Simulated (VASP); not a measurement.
# Structure of InCu₂

InCu₂ (space group P6₃/mmc, No. 194); a = 4.397 Å and c = 5.260 Å. This is the relaxed structure, by PBEsol in VASP.

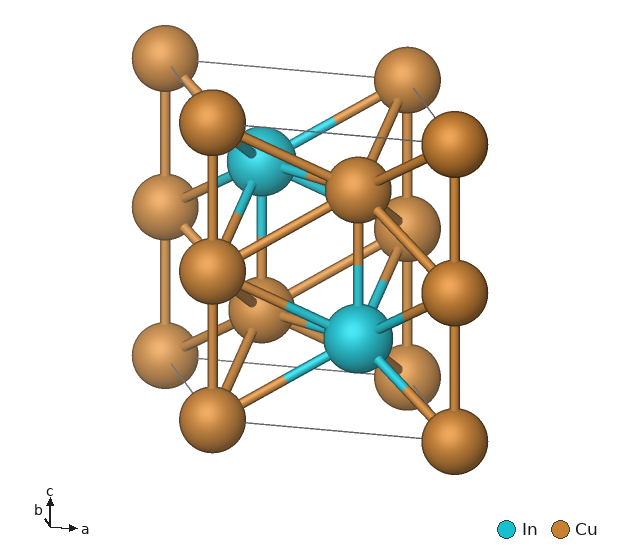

Around each In lie 11 Cu, five at 2.54–2.63 Å and six at 2.86 Å. Of the 4 Cu atoms in the cell, 2 have eight Cu and six In neighbours, two at 2.63 Å and twelve at 2.86 Å. The other 2 have five In neighbours, 2.54–2.63 Å away, at the corners of a trigonal bipyramid.

The conventional cell holds 2 formula units in 88.1 Å³, which makes a density of 9.12 g/cm³.

The run (VASP, cell relaxation, PBEsol, InCu2, 6 atoms, k-mesh 10×10×8, cutoff 520 eV) took 62 s on 8 MPI ranks of AMD EPYC 9R45 (Zen 5), shared host.
